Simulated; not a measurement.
## BeS (F-43m): ε∞ against volume

The cell of BeS (F-43m) is scaled evenly and the response computed anew at each volume, on one mesh.

It takes space group F-43m (No. 216, cubic). The conventional cell has a = 4.850 Å, b = 4.850 Å, c = 4.850 Å, α = 90.00°, β = 90.00°, γ = 90.00°. Around S on site c lie 4 Be at 2.10 Å. Be on site a has 4 S at 2.10 Å as nearest neighbours.

Method: PBEsol, independent particles, k-mesh 8×8×8 with interpolation inside its cells, Gaussian parameter 0.1 eV.

Launch of the response step: `dft run input.yaml --threads 4 --pin off --max-ram 8192MiB --backend cpu --events-out ev --progress --plain --runs-dir out`. The series took 32 s in all, on 4 threads of Intel(R) Xeon(R) Processor @ 2.50GHz (Skylake/Cascade Lake) (shared host).

| V/V₀ | V (Å³, primitive cell) | ε∞ |
| --- | --- | --- |
| 0.94 | 26.81 | 6.0042 |
| 0.96 | 27.38 | 5.9582 |
| 0.98 | 27.95 | 5.9157 |
| 1.00 | 28.52 | 5.8765 |
| 1.02 | 29.09 | 5.8403 |
| 1.04 | 29.66 | ? |
| 1.06 | 30.23 | 5.7762 |

For small changes the quantity should be close to linear in ln V.

Working, on the rows shown:

| x = ln(V/V₀) | y = ε∞ |
| --- | --- |
| -0.0618754 | 6.0042 |
| -0.040822 | 5.9582 |
| -0.0202027 | 5.9157 |
| 0 | 5.8765 |
| 0.0198026 | 5.8403 |
| 0.0582689 | 5.7762 |

Means: x̄ = -0.0074714, ȳ = 5.8952. Σ(x − x̄)(y − ȳ) = -0.01775, Σ(x − x̄)² = 0.009356. Slope = -0.01775 / 0.009356 = -1.897; intercept = ȳ − slope · x̄ = 5.881. The line misses the rows shown by at most 0.0058.

Predict the last column of the withheld row from the fit.

At x = 0.039221 the line gives y = 5.8066. The run gave 5.8069, so the interpolation is off by 0.00031, 0.1 % of the range in the table.

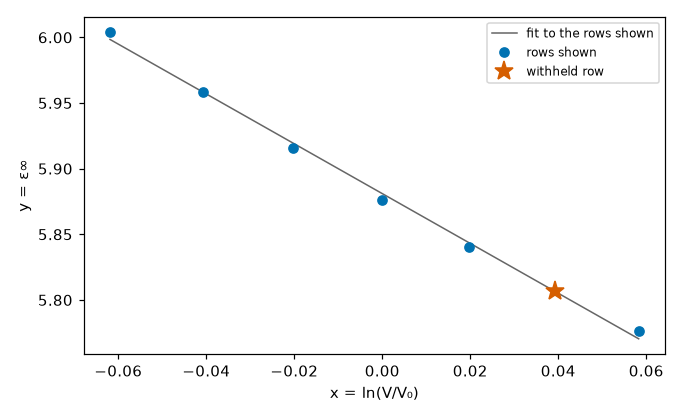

Between the rows on either side of x = 0 the slope is (5.8403 − 5.9157) / (0.019803 − (-0.020203)) = -1.885. So d ln ε∞/d ln V = -0.32 at V₀: ε∞ rises under slight compression. Fixed polarisabilities with Lorentz local fields (Clausius-Mossotti) would give −(ε − 1)(ε + 2)/3ε = -2.18, so the polarisability itself falls as the cell is compressed. The cell comes from an older database entry, whose edges can be off by a per cent or so. Excitons are left out and so are local fields; PBEsol gaps are as a rule too small.
